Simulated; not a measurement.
# H_i (6-fold void) (0) in a 96-atom cell of MgH2 (Pbcn)

One charge state (0) of a self-interstitial in MgH2 (Pbcn), run in a cell of 96 host atoms with 1 H put in.

Program: an electronic-structure code. Level of theory: plane-wave PAW DFT, PBEsol; relaxation and single points of a defect supercell. Results are calculated unless marked as measured.

## 1. Starting point

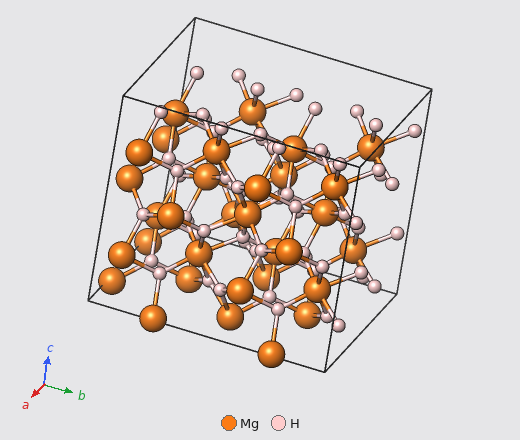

The starting structure, seen from a free direction (magnesium orange, hydrogen pink).

The cell holds 97 atoms: 32 Mg and 65 H. Its edges and angles: a = 8.952 Å, b = 10.787 Å, c = 9.789 Å, α = 90.0°, β = 90.0°, γ = 90.0°. It derives from MgH2 (space group Pbcn). Nearest the centre at fractional (0.255, 0.313, 0.118): H97 at 0.00 Å, H10 at 1.93 Å, H11 at 1.93 Å, H19 at 1.93 Å, H8 at 1.96 Å, H5 at 1.97 Å, H6 at 2.10 Å, Mg50 at 2.21 Å.

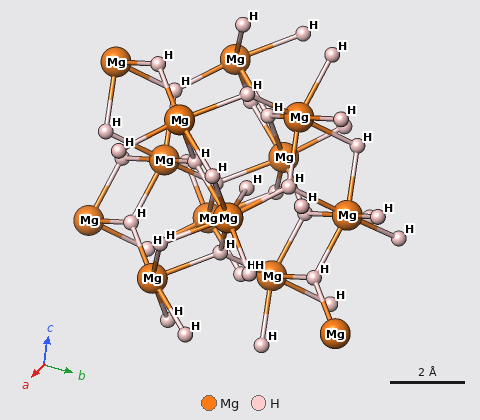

The atoms within 5 Å of the centre. Bonds to atoms that aren't drawn are left out.

Known beforehand: the electronic dielectric constant, (4.23, 4.33, 4.34), and the static one, (11.82, 11.40, 11.83), from a response run on this crystal (DFPT, PBEsol) at that run's own cell.

The cell's shortest repeat is 9.0 Å.

Spin is on, and the cell's moment is fixed at 1 μB.

## 2. Relaxing the atoms, PBEsol

Each atom starts 0.05 Å or so off its site in a random direction. Forces are taken at one point at (¼, ¼, ¼). The electron count is odd, so at least one spin is unpaired; this run locks the moment at 1 μB.

Contents of q0_M1.relax/input.yaml:

```yaml
crystal:
  lattice:
    - [4.47603151, 0.0, 0.0]
    - [0.0, 5.39366888, 0.0]
    - [0.0, 0.0, 4.89464524]
  atoms:
    - { symbol: Mg, position: [0.5, 0.83046813, 0.75] }
    - { symbol: Mg, position: [0.0, 0.66953187, 0.25] }
    - { symbol: Mg, position: [0.5, 0.16953187, 0.25] }
    - { symbol: Mg, position: [0.0, 0.33046813, 0.75] }
    - { symbol: H, position: [0.72999586, 0.8939272, 0.42110026] }
    - { symbol: H, position: [0.22999586, 0.6060728, 0.57889974] }
    - { symbol: H, position: [0.77000414, 0.6060728, 0.92110026] }
    - { symbol: H, position: [0.27000414, 0.8939272, 0.07889974] }
    - { symbol: H, position: [0.72999586, 0.1060728, 0.92110026] }
    - { symbol: H, position: [0.22999586, 0.3939272, 0.07889974] }
    - { symbol: H, position: [0.77000414, 0.3939272, 0.42110026] }
    - { symbol: H, position: [0.27000414, 0.1060728, 0.57889974] }
  supercell: [2, 2, 2]
  defects:
    - { interstitial: { symbol: H, position: [0.255245, 0.312517, 0.117959] } }
basis:
  ecutwfc: 420
  xc_grid: 2
hamiltonian:
  xc: pbesol
kpoints:
  mp_grid: { grid: [1, 1, 1], shift: [0.25, 0.25, 0.25] }
magnetization:
  spin_polarized: true
  initial_magnetization: 1
  spin_locking: { lock_magnetization: hard }
scf:
  occupations: { method: fixed }
  max_iter: 60
output:
  forces: true
  charged_corrections: { epsilon: [4.23, 4.33, 4.34], static_epsilon: [11.82, 11.4, 11.83] }
relax:
  f_tol: 0.02
  max_steps: 80
  random_displacement: { amplitude: 0.05, seed: 8054 }
checkpoint:
  write: "../q0_M1.relax.run"
  compress: false
  write_wavefunctions: true
  write_every: 100000
```

The run is started by

```bash
$ dft run input.yaml --threads 4 --pin off --max-ram 7536MiB --backend cpu --events-out ev --progress --plain --runs-dir out
```

Numbers of over 12 decimals in the logs are rounded to 6 here.

The program printed:

```text
[... repeated set-up lines and file paths are left out, and long positions are rounded to six places ...]
Engine: dft, aarch64-unknown-linux-gnu
Pseudopotentials: kind: paw
Pseudopotential: Mg, paw, valence charge 10, recommended cutoff 420 eV (normal), Mg.paw
Pseudopotential: H, paw, valence charge 1, recommended cutoff 420 eV (normal), H.paw
Functional definition: PBEsol
  exchange = pbesol_x
  correlation = pbesol_c
Crystal: 97 atoms, lattice volume = 945.341 Å³
Basis set: ecut = 420 eV, 18469 PW (Γ), exchange–correlation on 120×150×144 points (8 copies of the dense FFT grid, shifted against one another)
Bands: 290, of which v1, the nominal top of the filled ones, is band 193 counted from 1 (192 counted from 0)
Symmetry: 1 space group operations
k-points: 1
Non-local potential: Mg, projectors of the file, l = 0: 3, l = 1: 2, l = 2: 1
Non-local potential: H, projectors of the file, l = 0: 2, l = 1: 1
PAW form: soft (Blöchl's): semilocal exchange-correlation on the pseudo side does not see the compensation charge
PAW frozen core: Mg, regenerated for the run's functional, and the local potential with it (the file was generated under x = pbe(κ = 0.804, μ = 0.219515), c = pbe(β = 0.066725))
PAW one-centre angular grid: Mg, 110 points (default); XC on 64 Gauss nodes
PAW one-centre angular grid: H, 110 points (default); XC on 64 Gauss nodes
Initial density: superposition of atomic densities (chi_scale 0.1, normalization cell, long waves kept (reshape's long-wave potential 0.02 eV rms))
Starting moments: Σ|m| = 1 μB on 97 of 97 sites
Initial wavefunctions: pseudopotential atomic-orbital guess
Functional: x = pbesol(κ = 0.804, μ = 0.123457), c = pbesol(β = 0.046)
SCF iter   1: F=—  HF=-62237.141663 eV  |F-HF|=—  |Δ(HF+E_count)|=         —  Δρ=4.01e-2 (↑4.01e-2 ↓3.95e-2)  dr2=5.29e1  dr2_m=1.88e-1  M=1.000 μB ∫|m|=1.035 μB  β_m=0.30  ethr=3.10e-3  ⟨swp⟩=5.0  Hψ=1890  notcnv=0  defer=188
preconditioner: auto → Resta (q_TF=auto, 2.349 Å⁻¹)  ε∞=2.4  [insulator: Δε(μ)=2.301 eV  Ē_g=11.414 eV  n_scr=208 (ndim 8)  ℏωp=13.7 eV  f_vac=0.000  ε∞_Penn≈2.4]
spin=Collinear: Resta preconditioning applied to the charge; magnetization (m = ρ↑ − ρ↓) channel mixes plain (no charge-response kernel on spin).
SCF iter   2: F=—  HF=-62226.642876 eV  |F-HF|=—  |Δ(HF+E_count)|=    1.05e1  Δρ=2.69e-2 (↑2.69e-2 ↓2.65e-2)  dr2=2.50e1  dr2_m=1.03e-1  M=1.000 μB ∫|m|=1.030 μB  β_m=0.62  ethr=3.10e-3  ⟨swp⟩=2.0  Hψ=609  notcnv=0  defer=182
SCF iter   3: F=—  HF=-62217.564136 eV  |F-HF|=—  |Δ(HF+E_count)|=    9.08e0  Δρ=2.60e-3 (↑2.60e-3 ↓2.55e-3)  dr2=1.15e-1  dr2_m=2.07e-3  M=1.000 μB ∫|m|=1.051 μB  β_m=0.69  ethr=3.10e-3  ⟨swp⟩=2.5  Hψ=545  notcnv=0  defer=181
SCF iter   4: F=—  HF=-62217.617361 eV  |F-HF|=—  |Δ(HF+E_count)|=   5.32e-2  Δρ=8.79e-4 (↑8.79e-4 ↓8.58e-4)  dr2=1.18e-2  dr2_m=3.32e-4  M=1.000 μB ∫|m|=1.057 μB  β_m=0.80  ethr=3.00e-5  ⟨swp⟩=3.5  Hψ=828  notcnv=0  defer=191
SCF iter   5: F=—  HF=-62217.626827 eV  |F-HF|=—  |Δ(HF+E_count)|=   9.47e-3  Δρ=7.53e-5 (↑6.62e-5 ↓7.53e-5)  dr2=1.18e-4  dr2_m=8.38e-6  M=1.000 μB ∫|m|=1.060 μB  β_m=0.90  ethr=3.05e-6  ⟨swp⟩=2.5  Hψ=534  notcnv=0  defer=191
SCF iter   6: F=—  HF=-62217.626773 eV  |F-HF|=—  |Δ(HF+E_count)|=   5.37e-5  Δρ=1.86e-5 (↑1.86e-5 ↓1.43e-5)  dr2=1.07e-5  dr2_m=6.21e-7  M=1.000 μB ∫|m|=1.060 μB  β_m=0.95  ethr=3.07e-8  ⟨swp⟩=2.5  Hψ=530  notcnv=0  defer=190
SCF iter   7: F=-62217.626778 eV  HF=-62217.626778 eV  |F-HF|=4.99e-7  |Δ(HF+E_count)|=   5.08e-6  Δρ=4.14e-6 (↑3.67e-6 ↓4.14e-6)  dr2=1.17e-6  dr2_m=2.36e-8  M=1.000 μB ∫|m|=1.060 μB  ethr=2.60e-9  ⟨swp⟩=4.0  Hψ=1324  notcnv=0
SCF 1 converged in 7 iterations: F = -62217.626778 eV  dr2 = 1.17e-6
  greatest PAW one-centre occupation: 1.000 electrons in one spin orbital (limit 2), on the Mg atom at site 63 (counted from 0), in its partial waves of l = 0
relax step   1: F+E_penalty+E_count = -62217.62677793 eV  Δ(F+E_penalty+E_count) = +0.000e0 eV  max|allowed force component| = 6.298e-1 eV/Å  Δτ_max = 0.0000 Å  (7 SCF iters, dr2 threshold 1.00e-5 eV, accepted)
[... the SCF cycles and remarks between the steps are left out from here to the last step ...]
relax step   2: F+E_penalty+E_count = -62218.01669867 eV  Δ(F+E_penalty+E_count) = -3.899e-1 eV  max|allowed force component| = 2.792e-1 eV/Å  Δτ_max = 0.1678 Å  (5 SCF iters, dr2 threshold 2.48e-5 eV, accepted)
relax step   3: F+E_penalty+E_count = -62218.25416847 eV  Δ(F+E_penalty+E_count) = -2.375e-1 eV  max|allowed force component| = 9.073e-2 eV/Å  Δτ_max = 0.2000 Å  (6 SCF iters, dr2 threshold 4.87e-6 eV, accepted)
relax step   4: F+E_penalty+E_count = -62218.26659064 eV  Δ(F+E_penalty+E_count) = -1.242e-2 eV  max|allowed force component| = 2.297e-2 eV/Å  Δτ_max = 0.0998 Å  (6 SCF iters, dr2 threshold 8.69e-7 eV, accepted)
SCF iter   1: F=—  HF=-62218.264361 eV  |F-HF|=—  |Δ(HF+E_count)|=         —  Δρ=5.64e-4 (↑5.64e-4 ↓3.85e-4)  dr2=2.20e-3  dr2_m=1.50e-3  M=1.000 μB ∫|m|=1.062 μB  β_m=0.30  ethr=7.07e-6  ⟨swp⟩=5.0  Hψ=900  notcnv=0  defer=191
SCF iter   2: F=—  HF=-62218.265845 eV  |F-HF|=—  |Δ(HF+E_count)|=   1.48e-3  Δρ=4.17e-4 (↑4.17e-4 ↓2.76e-4)  dr2=1.06e-3  dr2_m=8.14e-4  M=1.000 μB ∫|m|=1.062 μB  β_m=0.65  ethr=5.72e-7  ⟨swp⟩=2.0  Hψ=662  notcnv=0  defer=191
SCF iter   3: F=—  HF=-62218.267628 eV  |F-HF|=—  |Δ(HF+E_count)|=   1.78e-3  Δρ=3.57e-5 (↑3.57e-5 ↓1.67e-5)  dr2=1.30e-5  dr2_m=4.24e-6  M=1.000 μB ∫|m|=1.062 μB  β_m=0.76  ethr=2.75e-7  ⟨swp⟩=2.5  Hψ=529  notcnv=0  defer=185
SCF iter   4: F=—  HF=-62218.267499 eV  |F-HF|=—  |Δ(HF+E_count)|=   1.29e-4  Δρ=5.71e-6 (↑5.71e-6 ↓4.79e-6)  dr2=5.10e-7  dr2_m=1.12e-7  M=1.000 μB ∫|m|=1.062 μB  β_m=0.88  ethr=3.37e-9  ⟨swp⟩=2.0  Hψ=541  notcnv=0  defer=183
iter 5 did not close the SCF: its close was put off for a magnetic moment that had not settled (scf_convergence_deferred on its scf_iter line)
SCF iter   5: F=-62218.267499 eV  HF=-62218.267499 eV  |F-HF|=6.40e-9  |Δ(HF+E_count)|=   3.53e-7  Δρ=1.23e-6 (↑1.23e-6 ↓7.69e-7)  dr2=2.14e-8  dr2_m=4.33e-9  M=1.000 μB ∫|m|=1.062 μB  β_m=0.94  ethr=2.60e-11  ⟨swp⟩=4.0  Hψ=1474  notcnv=0
SCF iter   6: F=-62218.267499 eV  HF=-62218.267499 eV  |F-HF|=1.53e-10  |Δ(HF+E_count)|=   1.20e-8  Δρ=1.92e-7 (↑1.83e-7 ↓1.92e-7)  dr2=1.25e-9  dr2_m=1.15e-10  M=1.000 μB ∫|m|=1.062 μB  ethr=5.56e-12  ⟨swp⟩=2.0  Hψ=1307  notcnv=0
SCF 5 converged in 6 iterations: F = -62218.267499 eV  dr2 = 1.25e-9
relax step   5: F+E_penalty+E_count = -62218.26749934 eV  Δ(F+E_penalty+E_count) = -9.087e-4 eV  max|allowed force component| = 1.330e-2 eV/Å  Δτ_max = 0.0425 Å  (6 SCF iters, accepted)
NSCF: frozen V_eff on 1 k-points
the band table was solved once a step of the walk had ended and its energy, with any forces and stress, was formed, with the checks that follow a solve (2678 applications of the Hamiltonian). They found nothing against the state; [...]
SCF converged after 6 iterations
Stability checked in part: among states of this total moment the steps that led to this state did not find it unstable. No probe was made; neither looks for a lower state of another moment (fixed_total_moment; see scf.lower_state_search)
Magnetization: 1.0000 μB (193.0000 up, 192.0000 down)
Absolute magnetization: 1.0619 μB (∫|ρ↑−ρ↓|, with the PAW one-centre terms)
Spin contamination: 0.0032 ħ² per cell (⟨S²⟩ above its minimum at these occupations)
Per-site moments (μB) at R_I (Å): [(0.000607204, 0.784212), (0.000217593, 0.787404), (0.000168347, 0.789948), [... 94 left out ...]
Free energy (F): -62218.267499 eV
Harris-Foulkes:  -62218.267499 eV  (|F-HF|=1.53e-10)
Internal energy: -62218.267499 eV  (E = F + TS)
E sigma→0 (E₀):  -62218.267499 eV
Fermi energy:    3.462970 (↑ 3.462970, ↓ 2.099580) eV
--- Per-component energies (eV) ---
  E_band       = -11863.711501
  E_kinetic    = 3324.763897
  E_local      = -54478.413386  (includes V_loc(G=0)·N_el)
  E_nonlocal   = 3155.975963
  E_hartree    = 19486.535511
  E_xc         = -1505.056581
  E_vxc        = -1956.305889  (∫ρ·V_xc dr)
  E_paw        = -9023.049655  (= ΣΔE_a)
  E_vpaw       = -882.722823  (= ΣTr[D̂ρ^β])
  E_aug_tail   = -0.080271  (compensation charges beyond the density's cutoff)
  E_ewald      = -23180.826570
  E_core_change = 1.883593  (= ΣΔE_core)
  E_smearing   = -0.000000  (= −TS)
  E_closure    = -0.000000  (closes the sum)
  Σ components = -62218.267499   (vs F -62218.267499, Δ=0.00e0)
--- Forces (eV/Å), atoms counted from 1 ---
  atom   1  Mg    -0.00071546     0.00204176     0.00282272
  atom   2  Mg    -0.00880595     0.00826668     0.00287989
  atom   3  Mg     0.00369530    -0.01330112     0.00216506
  [... 1 atom left out ...]
  atom   5  H     -0.00156631    -0.00395724    -0.00230948
  atom   6  H      0.00118294    -0.00190828    -0.00168726
  [... 1 atom left out ...]
  atom   8  H     -0.00002073    -0.00328147    -0.00017595
  [... 1 atom left out ...]
  atom  10  H      0.00699212     0.00556175     0.00074860
  atom  11  H     -0.00471335    -0.00084094    -0.00131806
  [... 7 atoms left out ...]
  atom  19  H     -0.00346246    -0.00262831     0.00007960
  [... 30 atoms left out ...]
  atom  50  Mg     0.00732886     0.00543931     0.00208951
  [... 46 atoms left out ...]
  atom  97  H     -0.00070628    -0.00036746    -0.00057640
  max |Σ_I F_I| component: 1.35e-5 eV/Å
--- Band table (eV) ---
  k-point 0 ↑: bands = ["-71.1174", "-71.1130", "-71.1036", "-71.0985", [... 282 left out ...] "13.3494", "13.3975", "13.4716", "13.4987"]
  k-point 0 ↓: bands = ["-71.1180", "-71.1138", "-71.1042", "-71.0980", [... 282 left out ...] "13.3748", "13.4209", "13.4896", "13.5240"]
--- Relaxed structure (5 steps of the walk, 5 accepted, 0 SCFs on fresh bases) ---
  F+E_penalty+E_count = -62218.26749934 eV   max|allowed force component| = 1.330e-2 eV/Å
  atoms:
    - { symbol: Mg, position: [0.250809, 0.415487, 0.375883] }
    - { symbol: Mg, position: [0.002191, 0.335205, 0.125200] }
    - { symbol: Mg, position: [0.250641, 0.085734, 0.125981] }
    [... 1 atom left out ...]
    - { symbol: H, position: [0.368739, 0.451406, 0.213979] }
    - { symbol: H, position: [0.110931, 0.305378, 0.294453] }
    [... 1 atom left out ...]
    - { symbol: H, position: [0.129303, 0.453033, 0.036159] }
    [... 1 atom left out ...]
    - { symbol: H, position: [0.107914, 0.191860, 0.036813] }
    - { symbol: H, position: [0.391528, 0.192499, 0.214458] }
    [... 7 atoms left out ...]
    - { symbol: H, position: [0.392811, 0.306811, 0.953039] }
    [... 30 atoms left out ...]
    - { symbol: Mg, position: [0.497136, 0.334500, 0.125676] }
    [... 46 atoms left out ...]
    - { symbol: H, position: [0.249100, 0.288502, 0.111043] }
```

Run time: 2.1 min. Hardware: 4 threads of Arm Neoverse V1, shared host; peak memory 2.9 GiB; 7.8 min of CPU time.

Step by step:

```
step  energy less that of the first step (eV)  largest force component (eV/Å)
   1                                   0.0000                          0.6298
   2                                  -0.3899                          0.2792
   3                                  -0.6274                          0.0907
   4                                  -0.6398                          0.0230
   5                                  -0.6407                          0.0133
```

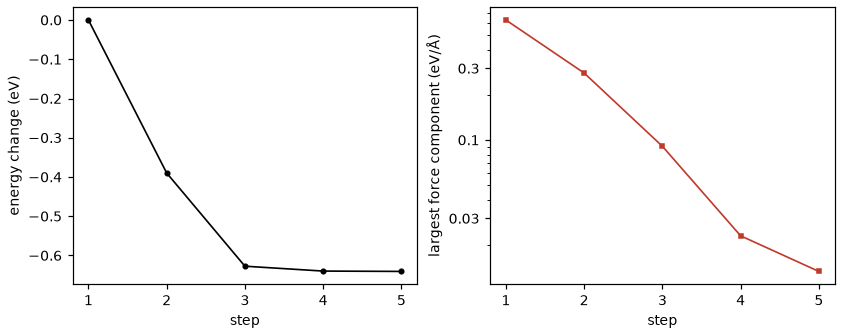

Energy and largest force along the relaxation.

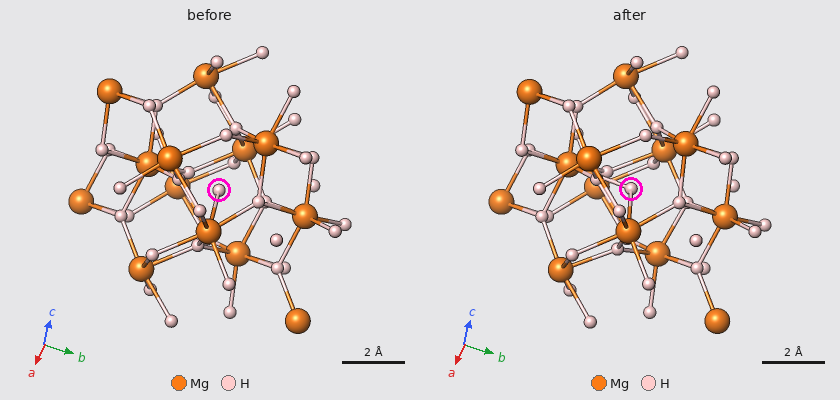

Before and after: the atoms that start within 5 Å of the centre. H97, which moves most, is ringed if it is among them. Bonds to atoms that aren't drawn are left out.

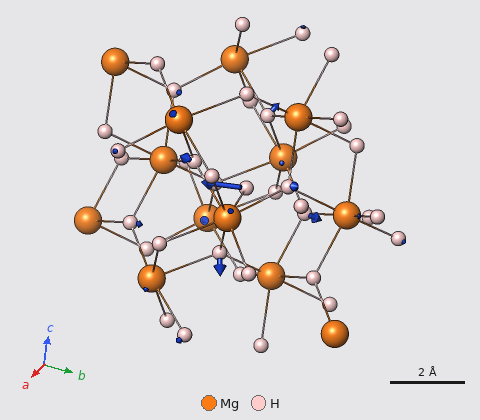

Displacements in the relaxation from the typed sites near the centre, exaggerated, the mean shift taken out; the longest in the cell stands for 0.27 Å. Bonds to atoms that aren't drawn are left out.

The atoms that moved most (Å, from the sites as typed, ahead of the random displacement, the mean shift of all atoms taken out):

```
atom      dx      dy      dz  length
 H97  -0.055  -0.259  -0.071   0.274
 H19   0.070   0.041  -0.076   0.111
  H8  -0.051   0.065  -0.035   0.090
 H10  -0.064  -0.055  -0.029   0.089
 H11   0.058  -0.048   0.035   0.083
  H5   0.033   0.048   0.031   0.066
  H6  -0.037   0.025   0.046   0.064
Mg16  -0.038  -0.020  -0.032   0.054
```

The largest force component ends at 0.0133 eV/Å, within the tolerance of 0.02 eV/Å. The energy fell by 0.64 eV, counted from the randomly displaced start.

Neighbours of H97 at the end:

```
atom  distance (Å)
 H10         1.792
 H11         1.930
 H19         2.022
  H6         2.188
 Mg3         2.192
  H8         2.199
 Mg2         2.271
Mg50         2.280
  H5         2.291
```

[end of part 1 of 2]

[Logs are printed without paths, hosts, clocks, repeated set-up lines and the standing remarks that a program may print on its own settings, such as how far it seeks lower states.]

[Hosts, paths, dates, database ids (printed as entryN), source tags and the programs' standing remarks are cut or masked in the printed files.]

[A defect's name tells the site on which it was built; relaxed atoms can leave that site.]

[For some hosts the program warned that the k-mesh of the response run may be too coarse for force constants and the static dielectric constant; such warnings are not shown here.]
